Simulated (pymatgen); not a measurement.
# V₅Si₃: X-ray and neutron lines compared

V₅Si₃, tetragonal, space group I4/mcm (No. 140); a = 9.429 Å and c = 4.756 Å. The two patterns below are simulations from the same structure, for Cu Kα radiation (1.5418 Å) and neutrons of 1.225 Å (without magnetic scattering). The axis d doesn’t depend on the wavelength, so lines of the same planes stand at the same place.

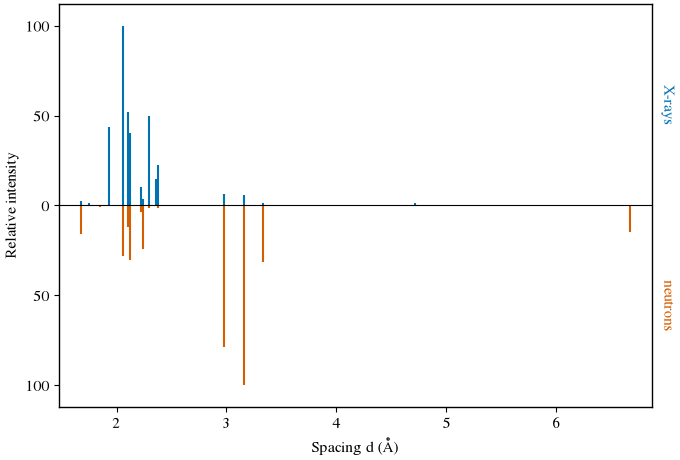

In the range that both cover, (411) (d = 2.061 Å) is the strongest line with X-rays and (211) (d = 3.155 Å) with neutrons. (211) goes from 6 % with X-rays to 100 % with neutrons. (411) goes from 100 % with X-rays to 28 % with neutrons. X-rays scatter from electrons, so V with 23 of them outweighs Si with 14, and the atoms' scattering falls off towards small d. Neutrons scatter from nuclei, without such a fall-off, and with scattering lengths that have nothing to do with the number of electrons: −0.4 fm for V and 4.1 fm for Si. The negative sign of V means a phase opposite to that of the other nuclei. The X-ray pattern was computed with the atoms at rest, the neutron pattern with B factors of 1.4 to 1.7 Å². Both patterns are scaled to their strongest line in the range shown; lines under about 0.5 % are missing.

Run times and hardware (pymatgen, V5Si3), all on 1 thread of Arm Neoverse N1, shared host:

| run | wall time |
| --- | --- |
| X-ray powder pattern | 3.2 s |
| neutron powder pattern | 4.7 s |
